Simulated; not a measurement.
GW calculation of GaSb

GaSb (2 atoms in the cell), computed with DFT, HSE06, plane waves, PAW, no spin polarisation (unnamed code).

The structure derives from an entry of the Crystallography Open Database. Some settings of this run were made unusual or wrong on purpose. The geometry comes from this level: r2SCAN.

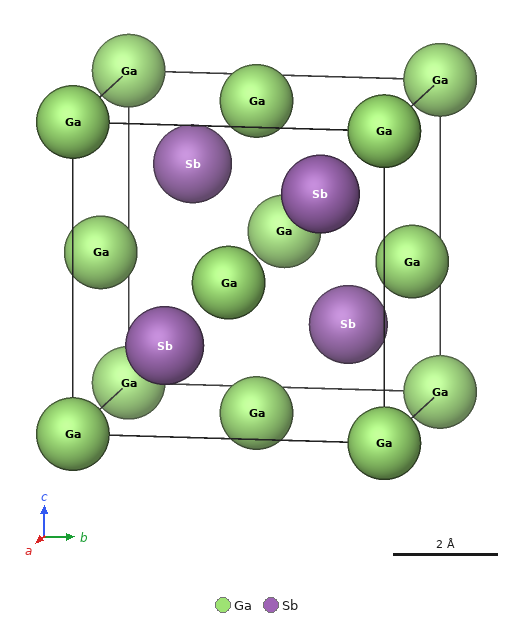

Figure 1. The structure as given in the input (spheres-only view of the cell 4 times as large as that of the calculation, set on its symmetry axes, seen slightly off an axis). An atom can appear more than once, as a periodic image.

## The input
```yaml
crystal:
  lattice:
    - [0.0, 3.0658848221, 3.0658848221]
    - [3.0658848221, 0.0, 3.0658848221]
    - [3.0658848221, 3.0658848221, 0.0]
  atoms:
    - { symbol: Ga, position: [0.0, 0.0, 0.0] }
    - { symbol: Sb, position: [0.25, 0.25, 0.25] }
kpoints:
  mp_grid: { grid: [4, 4, 4] }
hamiltonian:
  xc: hse06
scf:
  occupations: { method: fermi_dirac, width: 0.02 }
gw:
  n_empty_bands: 2
  ecut_chi: 80
  qp_bands: [v1, c1]
  qp_kpoints: band_edges
  screening: { model: contour_deformation }
```

Launch command:
```bash
dft run input.yaml --threads 4 --pin off --max-ram 3686MiB --backend cpu --events-out ev --progress --plain --runs-dir out
```

## The program's output
```
Engine: dft, aarch64-unknown-linux-gnu
Pseudopotentials: kind: paw
Pseudopotential: Ga, paw, valence charge 13, recommended cutoff 420 eV (normal), Ga.paw
Pseudopotential: Sb, paw, valence charge 15, recommended cutoff 420 eV (normal), Sb.paw
Functional definition: HSE06
  parameter a = 0.25
  parameter omega = 0.11/bohr
  exchange = pbe_x - a*pbe_x_sr(omega) + a*exact_x_sr(omega)
  correlation = pbe_c
Crystal: 2 atoms, lattice volume = 57.636 Å³
Basis set: ecut = 420 eV, 1139 PW (Γ)
Bands: 18, of which v1, the nominal top of the filled ones, is band 14 counted from 1 (13 counted from 0)
Symmetry: 24 space group operations
Space group: F-43m (ITA 216), of the structure as read, at distance tolerance 3.9e-5 Å
k-points: 8 of 64 (time reversal used)
Non-local potential: Ga, projectors of the file, l = 0: 2, l = 1: 2, l = 2: 3, l = 3: 1
Non-local potential: Sb, projectors of the file, l = 0: 2, l = 1: 2, l = 2: 2, l = 3: 2
PAW form: soft (Blöchl's): semilocal exchange-correlation on the pseudo side does not see the compensation charge
PAW frozen core: Ga, regenerated for the run's functional, and the local potential with it (the file was generated under x = pbe(κ = 0.804, μ = 0.2195149727645171), c = pbe(β = 0.06672455060314922))
PAW frozen core: Sb, regenerated for the run's functional, and the local potential with it (the file was generated under x = pbe(κ = 0.804, μ = 0.2195149727645171), c = pbe(β = 0.06672455060314922))
PAW one-centre angular grid: Ga, 590 points (default); XC on 64 Gauss nodes
PAW one-centre angular grid: Sb, 590 points (default); XC on 64 Gauss nodes
Initial density: superposition of atomic densities (neutral atoms: chi_scale 0, normalization atom), corrected by the library's trained network
Initial wavefunctions: pseudopotential atomic-orbital guess
Functional: x = pbe(κ = 0.804, μ = 0.2195149727645171), c = pbe(β = 0.06672455060314922), warm-up for x = pbe(κ = 0.804, μ = 0.2195149727645171) + 0.25 (exact − pbe) at short range (hse, ω = 0.20786987370883472 Å⁻¹), c = pbe(β = 0.06672455060314922); HSE06 as pw.x's `hse` composes it (authors' and Libxc's form: `xc: wpbeh`)
SCF iter   1: F=—  HF=-10267.631690 eV  |F-HF|=—  |Δ(HF+E_count)|=         —  Δρ=1.17e-3  dr2=5.15e-4  ethr=1.77e-3  ⟨swp⟩=6.2  Hψ=555  notcnv=0
preconditioner: auto → none  [insulator: Δε(μ)=0.387 eV  Ē_g=14.482 eV  σ=0.020 eV  W_gap=0.72  n_scr=14 (ndim 8)  ℏωp=20.8 eV  f_vac=0.093  D(μ)=1.15/eV (n_scr^D=8)]
SCF iter   2: F=—  HF=-10267.632400 eV  |F-HF|=—  |Δ(HF+E_count)|=   7.10e-4  Δρ=4.13e-4  dr2=7.17e-5  ethr=1.84e-6  ⟨swp⟩=4.0  Hψ=476  notcnv=0
SCF iter   3: F=—  HF=-10267.632450 eV  |F-HF|=—  |Δ(HF+E_count)|=   5.04e-5  Δρ=2.32e-4  dr2=1.94e-5  ethr=2.56e-7  ⟨swp⟩=3.9  Hψ=337  notcnv=0
iter 4 solved again at ethr=1.72e-9 eV; its pass at ethr=6.93e-8 eV (dr2=4.83e-7 eV) is discarded
SCF iter   4: F=—  HF=-10267.632463 eV  |F-HF|=—  |Δ(HF+E_count)|=   1.23e-5  Δρ=3.31e-5  dr2=5.05e-7  ethr=1.72e-9  ⟨swp⟩=3.1  Hψ=632  notcnv=0
SCF iter   5: F=—  HF=-10267.632463 eV  |F-HF|=—  |Δ(HF+E_count)|=   6.43e-7  Δρ=9.98e-6  dr2=5.43e-8  ethr=1.72e-9  ⟨swp⟩=3.0  Hψ=301  notcnv=0
SCF iter   6: F=—  HF=-10267.632463 eV  |F-HF|=—  |Δ(HF+E_count)|=   8.36e-8  Δρ=1.43e-6  dr2=1.14e-9  ethr=1.94e-10  ⟨swp⟩=3.2  Hψ=295  notcnv=0
SCF iter   7: F=-10267.632463 eV  HF=-10267.632463 eV  |F-HF|=9.28e-11  |Δ(HF+E_count)|=   2.74e-9  Δρ=5.98e-7  dr2=1.01e-10  ethr=4.06e-12  ⟨swp⟩=4.0  Hψ=395  notcnv=0
SCF 1 converged in 7 iterations: F = -10267.632463 eV  dr2 = 1.01e-10
  greatest PAW one-centre occupation: 0.995 electrons in one spin orbital (limit 2), on the Sb atom at site 1 (counted from 0), in its partial waves of l = 2
Initial density: handed on by an earlier stage of this run
Initial wavefunctions: those handed on with the density
Functional: x = pbe(κ = 0.804, μ = 0.2195149727645171) + 0.25 (exact − pbe) at short range (hse, ω = 0.20786987370883472 Å⁻¹), c = pbe(β = 0.06672455060314922); HSE06 as pw.x's `hse` composes it (authors' and Libxc's form: `xc: wpbeh`)
Exchange kernel: α = 0.2500, screened, ω = 0.2079 Å⁻¹, Wigner–Seitz truncation, v(0) = 1036.0628 eV·Å³, q-mesh 4×4×4, nearest image of the exchange supercell L = 17.34 Å, pair-density grid 18×18×18, without the augmentation charges, whose exchange is taken in its separable form by FFT convolution over the k-point mesh (sized by the pseudopotential files, 24×24×24 at the most), smooth part of the exact exchange by density-matrix convolution
Frozen-core exchange: fock
iter 1 solved again at ethr=5.93e-5 eV; its pass at ethr=1.00e-1 eV (dr2=1.66e-2 eV) is discarded
SCF iter   1: F=—  HF=-10272.513328 eV  |F-HF|=—  |Δ(HF+E_count)|=         —  Δρ=1.20e-2  dr2=2.99e-2  ethr=5.93e-5  ⟨swp⟩=4.2  Hψ=800  notcnv=0
eigensolver tolerance schedule calibrated: the retry pair's looser diagonalisation under-reported the residual by θ = 0.42 (0.13/decade); ethr = c·dr2/N_el runs at the constant in force after the calibration composes with the one it found (an armed cap, an earlier calibration), c = 6.0e-2
preconditioner: auto → none  [insulator: Δε(μ)=0.655 eV  Ē_g=17.084 eV  σ=0.020 eV  W_gap=1.00  n_scr=14 (ndim 8)  ℏωp=20.8 eV  f_vac=0.096  D(μ)=0.00/eV (n_scr^D=0)]
SCF iter   2: F=—  HF=-10272.510291 eV  |F-HF|=—  |Δ(HF+E_count)|=   3.04e-3  Δρ=4.41e-3  dr2=4.66e-3  ethr=5.93e-5  ⟨swp⟩=4.0  Hψ=444  notcnv=0
SCF iter   3: F=—  HF=-10272.510888 eV  |F-HF|=—  |Δ(HF+E_count)|=   5.97e-4  Δρ=1.53e-3  dr2=4.96e-4  ethr=9.79e-6  ⟨swp⟩=3.0  Hψ=322  notcnv=0
SCF iter   4: F=—  HF=-10272.510937 eV  |F-HF|=—  |Δ(HF+E_count)|=   4.93e-5  Δρ=3.35e-4  dr2=3.05e-5  ethr=1.01e-6  ⟨swp⟩=3.0  Hψ=325  notcnv=0
SCF iter   5: F=-10272.510926 eV  HF=-10272.510927 eV  |F-HF|=7.77e-7  |Δ(HF+E_count)|=   1.02e-5  Δρ=5.87e-5  dr2=1.20e-6  ethr=6.02e-8  ⟨swp⟩=4.0  Hψ=402  notcnv=0
SCF 2 stopped early in 5 iterations: F = -10272.510926 eV  dr2 = 1.20e-6
hybrid outer 1: dexx = +1.289e-2 eV, tail = 5.58e-5 eV
Exchange kernel: α = 0.2500, screened, ω = 0.2079 Å⁻¹, Wigner–Seitz truncation, v(0) = 1036.0628 eV·Å³, q-mesh 4×4×4, nearest image of the exchange supercell L = 17.34 Å, pair-density grid 18×18×18, without the augmentation charges, whose exchange is taken in its separable form by FFT convolution over the k-point mesh (sized by the pseudopotential files, 24×24×24 at the most), smooth part of the exact exchange by density-matrix convolution
Frozen-core exchange: fock
SCF iter   1: F=—  HF=-10272.510823 eV  |F-HF|=—  |Δ(HF+E_count)|=         —  Δρ=3.10e-5  dr2=9.33e-7  ethr=9.97e-7  ⟨swp⟩=4.1  Hψ=331  notcnv=0
preconditioner: auto → none  [insulator: Δε(μ)=0.826 eV  Ē_g=16.928 eV  σ=0.020 eV  W_gap=1.00  n_scr=14 (ndim 8)  ℏωp=20.8 eV  f_vac=0.096  D(μ)=0.00/eV (n_scr^D=0)]
SCF iter   2: F=—  HF=-10272.510824 eV  |F-HF|=—  |Δ(HF+E_count)|=   1.55e-6  Δρ=2.14e-5  dr2=2.94e-7  ethr=2.98e-9  ⟨swp⟩=4.0  Hψ=424  notcnv=0
iter 3 solved again at ethr=3.07e-11 eV; its pass at ethr=1.04e-9 eV (dr2=8.60e-9 eV) is discarded
SCF iter   3: F=-10272.510824 eV  HF=-10272.510824 eV  |F-HF|=4.79e-9  |Δ(HF+E_count)|=   5.02e-9  Δρ=6.05e-6  dr2=1.14e-8  ethr=3.07e-11  ⟨swp⟩=4.1  Hψ=722  notcnv=0
eigensolver tolerance schedule calibrated: the retry pair's looser diagonalisation under-reported the residual by θ = 0.18 (0.12/decade); ethr = c·dr2/N_el runs at the constant in force after the calibration composes with the one it found (an armed cap, an earlier calibration), c = 7.2e-2
SCF 3 converged in 3 iterations: F = -10272.510824 eV  dr2 = 1.14e-8
```

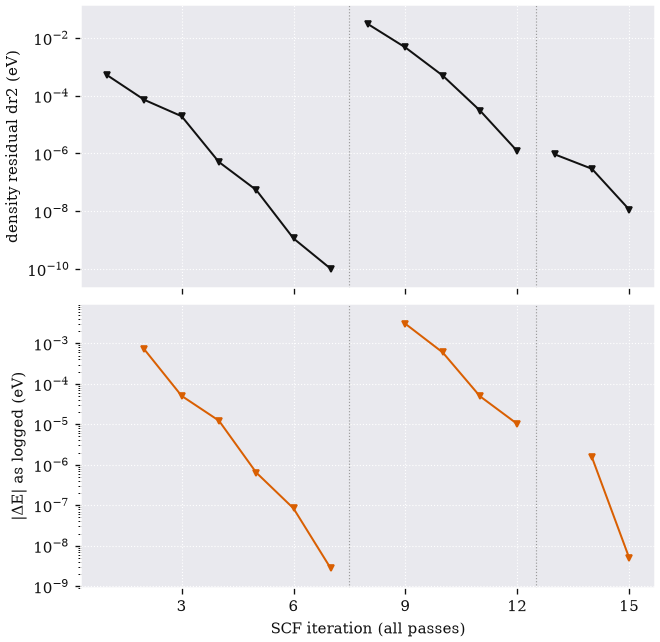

Figure 2. Convergence of the self-consistent field: density residual dr2 and size of the energy change against the SCF iteration. The run starts with a semilocal functional; after that each stretch between dotted lines is one SCF of the hybrid functional between two exact rebuilds of the exchange operator by the outer loop. Early passes are stopped at a loose threshold. The passes take 7, 5 and 3 iterations.

```
hybrid outer 2: dexx = +7.373e-7 eV, tail = 4.60e-8 eV, Δε = 3.52e-3 eV (about 1.50e-4 eV left of the loop's levels)
NSCF: frozen V_eff on 8 k-points
Exchange-term sweep: 0 of 8 (spin, k) points
Exchange-term sweep: 1 of 8 (spin, k) points
Exchange-term sweep: 2 of 8 (spin, k) points
Exchange-term sweep: 3 of 8 (spin, k) points
Exchange-term sweep: 4 of 8 (spin, k) points
Exchange-term sweep: 5 of 8 (spin, k) points
Exchange-term sweep: 6 of 8 (spin, k) points
Exchange-term sweep: 7 of 8 (spin, k) points
Exchange-term sweep: 8 of 8 (spin, k) points
G₀W₀ screening: q 1/8
G₀W₀ screening: q 2/8 (q-point 5)
G₀W₀ screening: q 3/8 (q-point 6)
G₀W₀ screening: q 4/8 (q-point 2)
G₀W₀ screening: q 5/8 (q-point 4)
G₀W₀ screening: q 6/8 (q-point 8)
G₀W₀ screening: q 7/8 (q-point 3)
G₀W₀ screening: q 8/8 (q-point 7)
G₀W₀ self-energy: k 1/4
G₀W₀ self-energy: k 2/4
G₀W₀ self-energy: k 3/4
G₀W₀ self-energy: k 4/4
G₀W₀ screening: q 1/8
G₀W₀ screening: q 2/8 (q-point 5)
G₀W₀ screening: q 3/8 (q-point 6)
G₀W₀ screening: q 4/8 (q-point 2)
G₀W₀ screening: q 5/8 (q-point 4)
G₀W₀ screening: q 6/8 (q-point 8)
G₀W₀ screening: q 7/8 (q-point 3)
G₀W₀ screening: q 8/8 (q-point 7)
G₀W₀ self-energy: k 5/5
NSCF: frozen V_eff on 1 k-points
hybrid SCF converged: 2 outer / 8 inner (+7 warm-up), last move |dexx| = 7.37e-7 eV, tail = 4.60e-8 eV
Stability not checked: this state was not tested for a lower state beside it, because the functional holds exact exchange (a hybrid, or Hartree-Fock), whose exchange loop this test does not read (fock_operator; see scf.lower_state_search)
Free energy (F): -10272.510824 eV
Frozen-core exchange: fock
Harris-Foulkes:  -10272.510824 eV  (|F-HF|=4.79e-9)
Internal energy: -10272.510824 eV  (E = F + TS)
E sigma→0 (E₀):  -10272.510824 eV
Fermi energy:    7.711641 eV
--- Per-component energies (eV) ---
  E_band       = -324.529475
  E_kinetic    = 322.092060
  E_local      = -3927.701284  (includes V_loc(G=0)·N_el)
  E_nonlocal   = 789.023615
  E_hartree    = 1812.727778
  E_xc         = -166.156144
  E_vxc        = -123.451813  (∫ρ·V_xc dr)
  E_exx        = -88.709225  (= α·E_x^exact, valence–valence)
  E_paw        = -6525.606323  (= ΣΔE_a)
  E_vpaw       = -832.534055  (= ΣTr[D̂ρ^β])
  E_aug_tail   = -0.000122  (compensation charges beyond the density's cutoff)
  E_ewald      = -2488.318735
  E_core_change = 0.137557  (= ΣΔE_core)
  E_smearing   = -0.000000  (= −TS)
  E_closure    = -0.000000  (closes the sum)
  Σ components = -10272.510824   (vs F -10272.510824, Δ=1.82e-12)
--- Band table (eV; the first three rows and the last of 8) ---
  k-point 0: bands = ["-23.6352", "-23.6352", "-23.6352", "-23.6116", "-23.6116", "-10.4394", "-10.4394", "-10.4394", "-10.3892", "-10.3892", "-5.2465", "7.2872", "7.2872", "7.2872", "8.1141", "10.7394"]
  k-point 1: bands = ["-23.6347", "-23.6337", "-23.6337", "-23.6111", "-23.6111", "-10.4485", "-10.4339", "-10.4339", "-10.3898", "-10.3898", "-4.5703", "3.0542", "6.5510", "6.5510", "8.7717", "11.6507"]
  k-point 2: bands = ["-23.6343", "-23.6324", "-23.6324", "-23.6106", "-23.6106", "-10.4577", "-10.4292", "-10.4292", "-10.3898", "-10.3898", "-3.4528", "0.4213", "6.0555", "6.0555", "8.3378", "11.7450"]
  k-point 7: bands = ["-23.6346", "-23.6326", "-23.6290", "-23.6118", "-23.6094", "-10.4676", "-10.4229", "-10.4186", "-10.3945", "-10.3901", "-2.4820", "0.0917", "3.7118", "3.9618", "11.7973", "12.2663"]
  guard bands above this table: 2 of the run's 18 bands. The solve was not asked for them (output.publish_guard_bands: true or output.eigenvalues: true publishes all)
--- G₀W₀: contour deformation, 6 samples at zero and on the imaginary axis and 2 off it, 64 q-points, 2 empty bands' worth ---
  eigenvalues of the whole cell's RPA ε∞ on this k-mesh (on a slab, of 1 + 4πα/V) = 44.7710, 44.7710, 44.7710; static W/v taken at q = 0 is 0.022336
  bands read: the sum over 16 bands ends inside a degenerate multiplet in 3 slots, whose members it reads at an even weight; the widest, k=0: bands 16 to 18 (counted from 1) at 1/3 each
  gw.qp_kpoints: band_edges: 5 of 8 stored k-points solved, in 2 passes; an edge of the gap read off the rows below is read off those points alone
    valence top: of the k-points left out ik 5 came nearest to being solved in a further pass, in band 14 (counted from 1, as in the quasiparticle table): it holds the edge there only if its correction is more favourable than any solved in that band by at least 1.300 eV; those differ by 0.361 eV
    conduction bottom: of the k-points left out ik 4 came nearest to being solved in a further pass, in band 15 (counted from 1, as in the quasiparticle table): it holds the edge there only if its correction is more favourable than any solved in that band by at least 0.853 eV; those differ by 0.701 eV
    ik  band        ε_KS         Σx   Σc(E_QP)       V_xc       Z   E_QP_lin       E_QP  E_QP is
     0    14      7.2872   -15.4922     2.2738   -14.3882  0.8116     8.4310     8.4570  root
     0    15      8.1141   -11.4354    -1.8609   -15.4490  0.8153    10.2278    10.2668  root
     1    14      6.5510   -15.0516     2.3148   -13.8050  0.7998     7.5946     7.6191  root
     1    15      8.7717    -9.0485    -1.8776   -12.7741  0.8162    10.5940    10.6197  root
     2    14      6.0555   -15.0050     2.4223   -13.5847  0.7906     7.0339     7.0575  root
     2    15      8.3378    -8.9987    -1.8503   -12.6086  0.8176    10.0730    10.0974  root
     3    14      5.5228   -14.5732     2.4271   -13.0680  0.7768     6.4209     6.4448  root
     3    15      9.1363    -7.1697    -1.9670   -10.6532  0.8170    10.6589    10.6529  root
     6    14      4.5227   -14.5045     2.6649   -12.6487  0.7510     5.3097     5.3317  root
     6    15      8.7683    -7.2151    -1.9525   -10.6189  0.8178    10.2277    10.2198  root
```

## Outcome

- outcome: converged
- space group (tolerance 0.01 Å): F-43m (216)
- electrons treated: 28
- free energy: −10272.5108 eV
- Fermi energy: 7.712 eV
- gap on the k-point mesh: 0.83 eV
- quasiparticle gap on the mesh: 1.64 eV
- hardware: 4 threads of Arm Neoverse N1, 112 GiB of memory available, shared host
- wall time: 21 s (CPU time 69 s)
- peak memory: 0.85 GiB

Some settings of this run were drawn to be unusual or wrong. It converged; results that depend on the unusual settings are not reference values. The GW levels are not extrapolated in basis or mesh.
